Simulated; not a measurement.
# Te2Pt (P-3m1): electron–phonon coupling and resistivity

Wanted: the electron–phonon coupling λ, α²F(ω) and the phonon-limited resistivity of Te2Pt (P-3m1), on meshes from cheap to dear.

Program: an electronic-structure code. Level of theory: DFT PBE, scalar-relativistic, plane waves, PAW; PAW set soft_1. Results are calculated unless marked as measured.

### 1. The structure

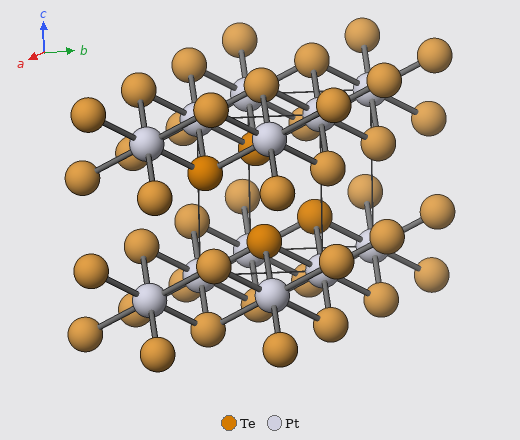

The cell as given, slightly off an axis (tellurium orange, platinum light grey). 2×1×1 cells are drawn. Some periodic images of atoms are drawn too.

### 2. Rough relaxation

Large forces or a large pressure at the start call for a first relaxation with loose thresholds.

File input.yaml:

```yaml
crystal:
  lattice:
    - [4.01, 0.0, 0.0]
    - [-2.005, 3.4727618692, 0.0]
    - [0.0, 0.0, 5.201]
  atoms:
    - { symbol: Te, position: [0.3333333333, 0.6666666667, 0.25] }
    - { symbol: Te, position: [0.6666666667, 0.3333333333, 0.75] }
    - { symbol: Pt, position: [0.0, 0.0, 0.0] }
kpoints:
  mp_grid: { grid: [6, 6, 4] }
hamiltonian:
  xc: pbe
  pseudopotentials: { kind: paw, paw: { folder: soft_1 } }
scf:
  occupations: { method: gaussian, width: 0.1 }
output:
  forces: true
  stress: true
  eigenvalues: true
relax:
  adjacent_minimum: "off"
  f_tol: 0.05
  max_steps: 80
  cell: { stress_tol: 0.5 }
```

The run is started by

```console
$ dft run input.yaml --threads 16 --pin off --max-ram 92160MiB --backend cuda --events-out ev --progress --plain --runs-dir out --max-vram 78GiB
```

Numbers of over 12 decimals in the logs are rounded to 6 here.

What it wrote:

```text
The last accepted step is kept in <dir> (removed where the run ends without a failure and the disk answers)
Engine: dft, aarch64-unknown-linux-gnu
Pseudopotentials: kind: paw
Pseudopotential: Te, paw, valence charge 16, recommended cutoff 420 eV (normal), soft_1/Te.paw
Pseudopotential: Pt, paw, valence charge 18, recommended cutoff 420 eV (normal), soft_1/Pt.paw
Functional definition: PBE
  parameter kappa = 0.804
  parameter beta = 0.066725
  exchange = pbe_x(kappa = kappa, mu = beta*pi^2/3)
  correlation = pbe_c(beta = beta)
[...]
Crystal: 3 atoms, lattice volume = 72.428 Å³
Basis set: ecut = 420 eV, 1409 PW (Γ), exchange–correlation on 54×54×72 points (8 copies of the dense FFT grid, shifted against one another)
Bands: 30, of which v1, the nominal top of the filled ones, is band 25 counted from 1 (24 counted from 0)
Symmetry: 12 space group operations
Space group: P-3m1 (ITA 164), of the structure as read, at distance tolerance 4.2e-5 Å
k-points: 24 of 144
Non-local potential: Te, projectors of the file, l = 0: 2, l = 1: 2, l = 2: 2, l = 3: 1
Non-local potential: Pt, projectors of the file, l = 0: 3, l = 1: 2, l = 2: 2, l = 3: 1
PAW form: soft (Blöchl's): semilocal exchange-correlation on the pseudo side does not see the compensation charge
PAW one-centre angular grid: Te, 590 points (default); XC on 64 Gauss nodes
PAW one-centre angular grid: Pt, 590 points (default); XC on 64 Gauss nodes
Initial density: superposition of atomic densities (chi_scale 0.1, normalization cell, long waves kept (reshape's long-wave potential 0.01 eV rms))
Initial wavefunctions: pseudopotential atomic-orbital guess
[...]
Functional: x = pbe(κ = 0.804, μ = 0.219515), c = pbe(β = 0.066725)
SCF iter   1: F=—  HF=-26486.775683 eV  |F-HF|=—  |Δ(HF+E_count)|=         —  Δρ=7.65e-2  dr2=5.54e0  ethr=3.10e-3  ⟨swp⟩=8.2  Hψ=3528  notcnv=0
preconditioner: auto → Kerker (q_TF=auto, 2.565 Å⁻¹)  [metal: Δε(μ)=0.039 eV  Ē_g=8.992 eV  σ=0.100 eV  W_gap=0.21  n_scr=22 (ndim 8)  ℏωp=20.5 eV  f_vac=0.006  D(μ)=1.21/eV (n_scr^D=2)]
SCF iter   2: F=—  HF=-26486.043678 eV  |F-HF|=—  |Δ(HF+E_count)|=   7.32e-1  Δρ=3.73e-2  dr2=1.37e0  ethr=3.10e-3  ⟨swp⟩=2.1  Hψ=1159  notcnv=0
preconditioner: auto → Resta (q_TF=auto, 2.565 Å⁻¹)  ε∞=6.1  [insulator: Δε(μ)=0.255 eV  Ē_g=9.078 eV  σ=0.100 eV  W_gap=0.63  n_scr=22 (ndim 8)  ℏωp=20.5 eV  f_vac=0.008  D(μ)=0.67/eV (n_scr^D=2)  ε∞_Penn≈6.1]
SCF iter   3: F=—  HF=-26485.835779 eV  |F-HF|=—  |Δ(HF+E_count)|=   2.08e-1  Δρ=5.10e-3  dr2=1.59e-2  ethr=2.74e-3  ⟨swp⟩=2.0  Hψ=1007  notcnv=0
[...]
SCF iter   8: F=-26485.836888 eV  HF=-26485.836888 eV  |F-HF|=2.20e-9  |Δ(HF+E_count)|=   1.64e-7  Δρ=3.78e-6  dr2=1.23e-8  ethr=2.00e-10  ⟨swp⟩=7.4  Hψ=4222  notcnv=0
SCF 1 converged in 8 iterations: F = -26485.836888 eV  dr2 = 1.23e-8
  greatest PAW one-centre occupation: 1.000 electrons in one spin orbital (limit 2), on the Pt atom at site 2 (counted from 0), in its partial waves of l = 0
relax step   1: F+E_penalty+E_count = -26485.83688813 eV  Δ(F+E_penalty+E_count) = +0.000e0 eV  max|allowed force component| = 1.039e0 eV/Å  Δτ_max = 0.0000 Å  P = +8.620 GPa  Ω = 72.428 Å³  (8 SCF iters, dr2 threshold 1.00e-7 eV, accepted)
[...]
Crystal: 3 atoms, lattice volume = 81.138 Å³
Basis set: ecut = 420 eV, 1573 PW (Γ), exchange–correlation on 54×54×72 points (8 copies of the dense FFT grid, shifted against one another)
[...]
iter 1 solved again at ethr=7.71e-4 eV; its pass at ethr=3.10e-3 eV (dr2=3.86e-1 eV) is discarded
[...]
SCF iter   6: F=-26485.581049 eV  HF=-26485.581048 eV  |F-HF|=1.65e-7  |Δ(HF+E_count)|=   2.68e-6  Δρ=1.86e-5  dr2=1.76e-7  ethr=6.00e-10  ⟨swp⟩=8.3  Hψ=4534  notcnv=0
SCF 2 converged in 6 iterations: F = -26485.581049 eV  dr2 = 1.76e-7
relax step   2: F+E_penalty+E_count = -26485.58104850 eV  Δ(F+E_penalty+E_count) = +2.558e-1 eV  max|allowed force component| = 1.455e0 eV/Å  Δτ_max = 0.1946 Å  P = -7.521 GPa  Ω = 81.138 Å³  energy of the carried Pulay correction = -2.492e-3 eV  (6 SCF iters, dr2 threshold 3.00e-7 eV, rejected (line search))
[...]
Crystal: 3 atoms, lattice volume = 77.486 Å³
[...]
iter 1 solved again at ethr=2.12e-4 eV; its pass at ethr=3.10e-3 eV (dr2=1.06e-1 eV) is discarded
[...]
SCF 3 converged in 8 iterations: F = -26485.980654 eV  dr2 = 2.97e-10
relax step   3: F+E_penalty+E_count = -26485.98065410 eV  Δ(F+E_penalty+E_count) = -1.438e-1 eV  max|allowed force component| = 2.042e-1 eV/Å  Δτ_max = 0.0450 Å  P = -0.855 GPa  Ω = 77.486 Å³  energy of the carried Pulay correction = -1.482e-3 eV  (8 SCF iters, accepted)
[...]
relax step   4: F+E_penalty+E_count = -26485.98564623 eV  Δ(F+E_penalty+E_count) = -4.992e-3 eV  max|allowed force component| = 6.771e-2 eV/Å  Δτ_max = 0.0428 Å  P = -0.349 GPa  Ω = 78.738 Å³  energy of the carried Pulay correction = -1.834e-3 eV  (5 SCF iters, dr2 threshold 3.00e-7 eV, accepted)
[...]
relax step   5: F+E_penalty+E_count = -26485.98809907 eV  Δ(F+E_penalty+E_count) = -2.453e-3 eV  max|allowed force component| = 1.629e-2 eV/Å  Δτ_max = 0.0115 Å  P = +0.055 GPa  Ω = 78.058 Å³  energy of the carried Pulay correction = -1.644e-3 eV  (5 SCF iters, dr2 threshold 3.00e-7 eV, accepted)
[...]
SCF iter   5: F=—  HF=-26485.989461 eV  |F-HF|=—  |Δ(HF+E_count)|=   1.25e-7  Δρ=5.28e-6  dr2=2.97e-8  ethr=7.84e-11  ⟨swp⟩=2.0  Hψ=1297  notcnv=0
SCF iter   6: F=-26485.989461 eV  HF=-26485.989461 eV  |F-HF|=2.18e-11  |Δ(HF+E_count)|=  8.48e-10  Δρ=5.59e-7  dr2=2.35e-10  ethr=6.00e-12  ⟨swp⟩=5.0  Hψ=3671  notcnv=0
SCF 6 converged in 6 iterations: F = -26485.989461 eV  dr2 = 2.35e-10
relax step   6: F+E_penalty+E_count = -26485.98946111 eV  Δ(F+E_penalty+E_count) = -1.362e-3 eV  max|allowed force component| = 1.575e-2 eV/Å  Δτ_max = 0.0000 Å  P = +0.039 GPa  Ω = 78.058 Å³  stress off target by 1.58e-1 GPa  SCF on the basis re-selected at this cell (its energy is not comparable with the rows above)  (6 SCF iters)
basis re-selected at this cell: Δ(F+E_penalty+E_count) = -1.362e-3 eV, ΔP = -0.016 GPa vs the last step (what re-selecting the basis moved, of the pressure what is left beyond the Pulay correction that the steps carried, after the strain that the cell walked since its last selection, with what the two solves' SCF thresholds leave and, on support functions, any second-order correction that the steps lacked; it is no measure of the basis error at this ecutwfc). The dense FFT grid was sized anew with the basis: this SCF ran on 30×30×40 points, the steps before it on 27×27×36, so part of this shift can come from that change (see relax.cell in the input reference). [rest of the remark cut]
SCF converged after 6 iterations
Free energy (F): -26485.989461 eV
Harris-Foulkes:  -26485.989461 eV  (|F-HF|=2.18e-11)
Internal energy: -26485.985649 eV  (E = F + TS)
E sigma→0 (E₀):  -26485.987555 eV
Entropy (-TS):   -0.003812 eV (-1.271 meV/atom)
Fermi energy:    12.623871 eV
--- Per-component energies (eV) ---
  E_band       = -749.544799
  E_kinetic    = 940.726238
  E_local      = -5442.430256  (includes V_loc(G=0)·N_el)
  E_nonlocal   = 333.568499
  E_hartree    = 2500.554727
  E_xc         = -477.662315
  E_vxc        = -475.748950  (∫ρ·V_xc dr)
  E_paw        = -18824.763462  (= ΣΔE_a)
  E_vpaw       = -1106.770257  (= ΣTr[D̂ρ^β])
  E_aug_tail   = 0.001241  (compensation charges beyond the density's cutoff)
  E_ewald      = -5515.980321
  E_smearing   = -0.003812  (= −TS)
  E_closure    = 0.000000  (closes the sum)
  Σ components = -26485.989461   (vs F -26485.989461, Δ=0.00e0)
--- Forces (eV/Å), atoms counted from 1 ---
  atom   1  Te     0.00000000    -0.00000000     0.01575328
  atom   2  Te    -0.00000000     0.00000000    -0.01575328
  atom   3  Pt    -0.00000000     0.00000000     0.00000000
  max |Σ_I F_I| component: 5.39e-28 eV/Å
--- Stress (GPa, compression-positive) ---
       -0.020853      -0.000000       0.000000
       -0.000000      -0.020853      -0.000000
        0.000000      -0.000000       0.158323
  P = ⅓ Tr σ = 0.0389 GPa (0.389 kbar)
--- Band table (eV; the first three rows and the last of 24) ---
  k-point 0: bands = [... 21 lower, 10.0493, 12.1307, 12.1307, 13.7059, 13.7059, 13.8759, 15.5471, 16.5488, ... 1 higher]
  k-point 1: bands = [... 21 lower, 10.1184, 11.8227, 11.8227, 12.5638, 14.1936, 14.1936, 15.9967, 17.4462, ... 1 higher]
  k-point 2: bands = [... 21 lower, 10.4130, 11.1081, 11.5857, 11.5857, 14.6791, 14.6791, 16.7428, 17.7696, ... 1 higher]
  k-point 23: bands = [... 21 lower, 8.8722, 9.2685, 10.0743, 10.0743, 14.7819, 14.7819, 18.1014, 19.0899, ... 1 higher]
--- Relaxed structure (5 steps of the walk, 4 accepted, 1 SCFs on fresh bases) ---
  F+E_penalty+E_count = -26485.98946111 eV   max|allowed force component| = 1.575e-2 eV/Å   (the final SCF, on the basis selected at the relaxed cell)
  cell:  # Å, volume = 78.0584 Å³
    - [4.088661, 0, 0]
    - [-2.044330, 3.540884, 7.233660069625295e-18]
    - [0, 1.083352888544591e-17, 5.391716]
  atoms:
    - { symbol: Te, position: [0.333333, 0.666667, 0.252646] }
    - { symbol: Te, position: [0.666667, 0.333333, 0.747354] }
    - { symbol: Pt, position: [0, 0, -2.2235768454487054e-19] }
```

Elapsed: 3.6 s, on 1 × NVIDIA GB200 with 16 threads of Arm Neoverse V2, shared host; peak memory 1.2 GiB.

Step by step:

| step | energy less that of the first step (eV) | largest force component (eV/Å) | pressure (GPa) | volume (Å³) |
| --- | --- | --- | --- | --- |
| 1 | 0.0000 | 1.0393 | 8.62 | 72.43 |
| 2 | 0.2558 | 1.4552 | -7.52 | 81.14 |
| 3 | -0.1438 | 0.2042 | -0.86 | 77.49 |
| 4 | -0.1488 | 0.0677 | -0.35 | 78.74 |
| 5 | -0.1512 | 0.0163 | 0.05 | 78.06 |
| 6* | -0.1526 | 0.0158 | 0.04 | 78.06 |

Relaxation steps marked * repeat the geometry before them on a plane-wave basis chosen anew for their cell, so energy and pressure can jump there. Relaxation step 2 was tried and not accepted.

Forces are held to the 12 operations that the run works with; a distortion that breaks them can't arise in this run.

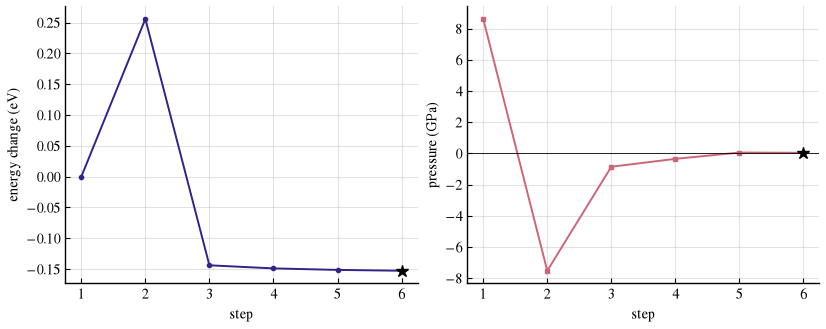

Energy and pressure along the relaxation. Stars mark steps on a basis chosen anew.

| conventional cell, symmetrised | before | after | change |
| --- | --- | --- | --- |
| a (Å) | 4.010 | 4.089 | +2.0 % |
| b (Å) | 4.010 | 4.089 | +2.0 % |
| c (Å) | 5.201 | 5.392 | +3.7 % |
| volume (Å³/atom) | 24.14 | 26.02 | +7.8 % |

The atoms that moved most (Å, as changes of fractional coordinates times the final cell):

| atom | dx | dy | dz | length |
| --- | --- | --- | --- | --- |
| Te1 | 0.000 | 0.000 | 0.014 | 0.014 |
| Te2 | 0.000 | 0.000 | -0.014 | 0.014 |

Final coordinates:

```xyz
3
Lattice="4.0887 0.0000 0.0000 -2.0443 3.5409 0.0000 0.0000 0.0000 5.3917" Properties=species:S:1:pos:R:3 pbc="T T T"
Te    0.0000    2.3606    1.3622
Te    2.0443    1.1803    4.0295
Pt    0.0000    0.0000    0.0000
```

This step gave:

```yaml
pressure: 0.03887 GPa
volume_per_atom: 26.02 Å³/atom
metallic_on_mesh: yes
gap_on_the_k_mesh: 0 eV
```

The largest force is now 0.016 eV/Å and the largest stress component 0.16 GPa.

### 3. Relaxing cell and atoms

The structure is brought to rest under this functional.

input.yaml, the sections that differ from step 2:

```yaml
crystal:
  lattice:
    - [4.0886608493, 0.0, 0.0]
    - [-2.0443304246, 3.5408841629, 0.0]
    - [0.0, 0.0, 5.3917155499]
  atoms:
    - { symbol: Te, position: [0.3333333333, 0.6666666667, 0.2526461592] }
    - { symbol: Te, position: [0.6666666667, 0.3333333333, 0.7473538408] }
    - { symbol: Pt, position: [0.0, 0.0, 0.0] }
kpoints:
  mp_grid: { grid: [9, 9, 6] }
relax:
  adjacent_minimum: "off"
  f_tol: 0.005
  max_steps: 80
  cell: { stress_tol: 0.05 }
# hamiltonian, scf, output: as in step 2
```

What it wrote:

```text
[the first part of the log is left out]
  E_vxc        = -475.796901  (∫ρ·V_xc dr)
  E_paw        = -18824.713081  (= ΣΔE_a)
  E_vpaw       = -1106.662474  (= ΣTr[D̂ρ^β])
  E_aug_tail   = 0.001234  (compensation charges beyond the density's cutoff)
  E_ewald      = -5539.616790
  E_smearing   = -0.006755  (= −TS)
  E_closure    = 0.000000  (closes the sum)
  Σ components = -26485.988888   (vs F -26485.988888, Δ=0.00e0)
[...]
--- Stress (GPa, compression-positive) ---
       -0.001060      -0.000000      -0.000000
       -0.000000      -0.001060      -0.000000
       -0.000000      -0.000000      -0.005810
  P = ⅓ Tr σ = -0.0026 GPa (-0.026 kbar)
--- Band table (eV; the first three rows and the last of 62) ---
[...]
--- Relaxed structure (5 steps of the walk, 4 accepted, 1 SCFs on fresh bases) ---
[...]
cell:  # Å, volume = 77.6203 Å³
    - [4.091150, -2.8885192416154886e-11, 4.700563391148277e-19]
    - [-2.045575, 3.543040, -9.401126782411528e-19]
    - [6.198631205511301e-19, -1.073634418567763e-18, 5.354934]
  atoms:
    - { symbol: Te, position: [0.333333, 0.666667, 0.254293] }
    - { symbol: Te, position: [0.666667, 0.333333, 0.745707] }
    - { symbol: Pt, position: [0, 0, 0] }
```

Elapsed: 8.8 s, on 1 × NVIDIA GB200 with 16 threads; peak memory 1.1 GiB.

Step by step:

| step | energy less that of the first step (eV) | largest force component (eV/Å) | pressure (GPa) | volume (Å³) |
| --- | --- | --- | --- | --- |
| 1 | 0.0000 | 0.0189 | -0.03 | 78.06 |
| 2 | 0.0003 | 0.0781 | -0.06 | 77.38 |
| 3 | -0.0003 | 0.0009 | -0.02 | 77.82 |
| 4 | -0.0005 | 0.0052 | 0.00 | 77.72 |
| 5 | -0.0005 | 0.0000 | 0.00 | 77.62 |
| 6 | -0.0004 | 0.0000 | 0.00 | 77.62 |

The log counts 1 steps on a newly chosen plane-wave basis, not all of them marked here; energy and pressure can jump at such steps. Relaxation step 2 was tried and not accepted.

| conventional cell, symmetrised | before | after | change |
| --- | --- | --- | --- |
| a (Å) | 4.089 | 4.091 | +0.1 % |
| b (Å) | 4.089 | 4.091 | +0.1 % |
| c (Å) | 5.392 | 5.355 | -0.7 % |
| volume (Å³/atom) | 26.02 | 25.87 | -0.6 % |

Final coordinates:

```xyz
3
Lattice="4.0911 0.0000 0.0000 -2.0456 3.5430 0.0000 0.0000 0.0000 5.3549" Properties=species:S:1:pos:R:3 pbc="T T T"
Te    0.0000    2.3620    1.3617
Te    2.0456    1.1810    3.9932
Pt    0.0000    0.0000    0.0000
```

Numbers from this step:

* pressure: -0.002643 GPa
* volume per atom: 25.87 Å³/atom

The largest force is now 2.1e-6 eV/Å and the largest stress component 0.0058 GPa.

### 4. Tight relaxation

No force is left; the cell is relaxed once more with another smearing and tight thresholds.

input.yaml, the sections that differ from step 3:

```yaml
crystal:
  lattice:
    - [4.0911496384, 0.0, 0.0]
    - [-2.0455748192, 3.5430395175, 0.0]
    - [0.0, 0.0, 5.3549342008]
  atoms:
    - { symbol: Te, position: [0.3333333333, 0.6666666667, 0.2542929097] }
    - { symbol: Te, position: [0.6666666667, 0.3333333333, 0.7457070903] }
    - { symbol: Pt, position: [0.0, 0.0, 0.0] }
scf:
  occupations: { method: methfessel_paxton, width: 0.2 }
relax:
  adjacent_minimum: "off"
  f_tol: 0.001
  max_steps: 60
  cell: { stress_tol: 0.01 }
# kpoints, hamiltonian, output: as in step 3
```

What it wrote:

```text
[the first part of the log is left out]
  E_vxc        = -475.800128  (∫ρ·V_xc dr)
  E_paw        = -18824.719107  (= ΣΔE_a)
  E_vpaw       = -1106.673735  (= ΣTr[D̂ρ^β])
  E_aug_tail   = 0.001234  (compensation charges beyond the density's cutoff)
  E_ewald      = -5539.553203
  E_smearing   = -0.000930  (= −TS)
  E_closure    = 0.000000  (closes the sum)
  Σ components = -26485.986133   (vs F -26485.986133, Δ=0.00e0)
--- Forces (eV/Å), atoms counted from 1 ---
  atom   1  Te     0.00000000     0.00000000     0.00027953
[...]
0.000000       0.003584       0.000000
        0.000000       0.000000      -0.001181
  P = ⅓ Tr σ = 0.0020 GPa (0.020 kbar)
--- Band table (eV; the first three rows and the last of 62) ---
[...]
--- Relaxed structure (3 steps of the walk, 2 accepted, 1 SCFs on fresh bases) ---
[...]
cell:  # Å, volume = 77.6172 Å³
    - [4.091527, 0, 0]
    - [-2.045763, 3.543366, 0]
    - [0, 0, 5.353730]
  atoms:
    - { symbol: Te, position: [0.333333, 0.666667, 0.254233] }
    - { symbol: Te, position: [0.666667, 0.333333, 0.745767] }
    - { symbol: Pt, position: [0, 0, 0] }
```

It took 6.3 s on 1 × NVIDIA GB200 with 16 threads; peak memory 1.1 GiB; 13 s of CPU time.

Little changed from the start: no atom moved by 0.005 Å and no cell edge by 0.1 %.

This step gave:

* pressure: 0.001996 GPa

The largest force is now 2.8e-4 eV/Å and the largest stress component 0.0036 GPa, small enough for phonons.

[end of part 1 of 3]

[Logs are printed without paths, hosts, clocks, repeated set-up lines and the standing remarks that a program may print on its own settings, such as how far it seeks lower states.]

[Hosts, paths, dates, database ids (printed as entryN), source tags and the programs' standing remarks are cut or masked in the printed files.]
